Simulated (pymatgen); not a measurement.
# Mn₃O₄ seen with X-rays and with neutrons

Mn₃O₄ (space group C2/m, No. 12), with a = 11.024 Å, b = 5.743 Å, c = 5.751 Å and β = 121.3° (computed by DFT). Both patterns were computed from this one structure by kinematic theory, for Cu Kα radiation (1.5418 Å) and neutrons of 1.494 Å (nuclear scattering alone). The axis Q = 4π sin θ/λ doesn’t depend on the wavelength, so lines of the same planes stand at the same place.

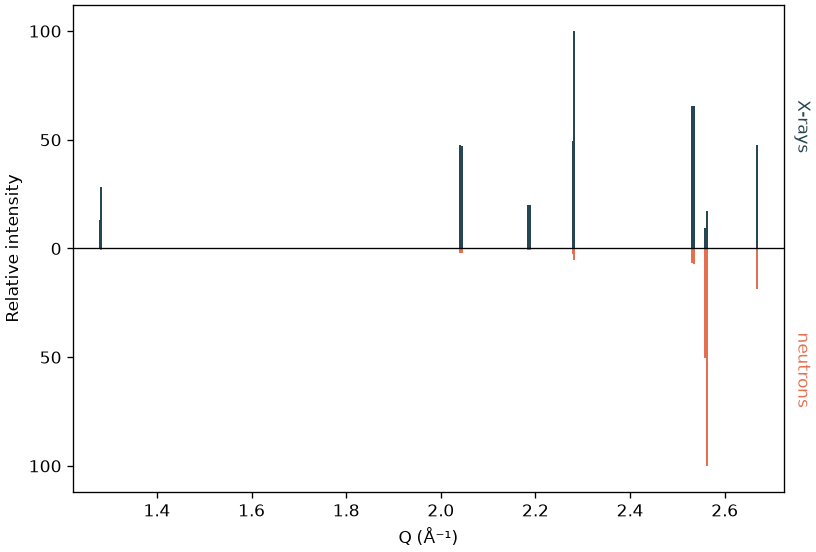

In the range that both cover, (310) (d = 2.754 Å) is the strongest line with X-rays and (220) (d = 2.451 Å) with neutrons. (220) goes from 17 % with X-rays to 100 % with neutrons. (310) goes from 100 % with X-rays to 5 % with neutrons. X-rays scatter from electrons, so Mn with 25 of them outweighs O with 8, and the atoms' scattering falls off towards high Q. Neutrons scatter from nuclei, without such a fall-off, and with scattering lengths that have nothing to do with the number of electrons: −3.7 fm for Mn and 5.8 fm for O. The negative sign of Mn means a phase opposite to that of the other nuclei. The X-ray pattern was computed with B factors of 0.2 to 0.4 Å², the neutron pattern with B factors of 0.7 to 0.8 Å². Both patterns are scaled to their strongest line in the range shown; lines under about 2 % are missing. Whether Mn₃O₄ takes this structure at room conditions isn't tested here.

Measured cost of the runs behind these results (pymatgen, Mn3O4), all on 1 thread of Arm Neoverse V2, shared host:

| run | wall time |
| --- | --- |
| X-ray powder pattern | 1.2 s |
| neutron powder pattern | 1.2 s |
